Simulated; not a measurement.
# Relaxation around N on the F site in LiF

N on the F site in LiF, a crystal with space group Fm3̄m: neutral, in a supercell of 54 atoms. The atoms were relaxed with PBEsol.

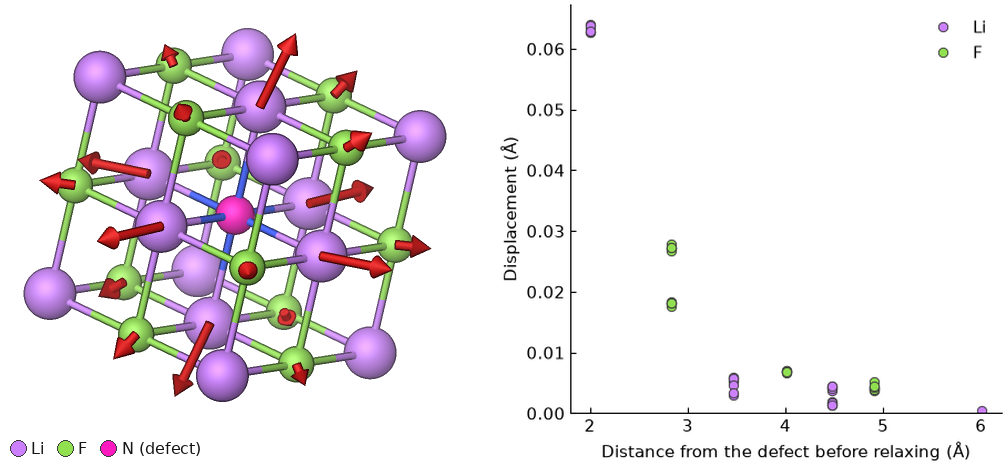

Left: the surroundings of the defect before relaxing, with arrows 23 times as long as the displacements. Right: how far each other atom moves.

The nearest neighbours of the N atom are six Li. Their distance from it grows from 2.00 to 2.07 Å on average. The largest displacement of another atom is 0.06 Å; beyond 4.2 Å, half the shortest distance between a defect and its periodic image, no atom moves by more than 0.01 Å.

Measured cost: 43 s on 4 threads of Arm Neoverse V1, shared host (relaxation of atoms, PBEsol, Li27NF26, 54 atoms, k-mesh 1×1×1, cutoff 420 eV).
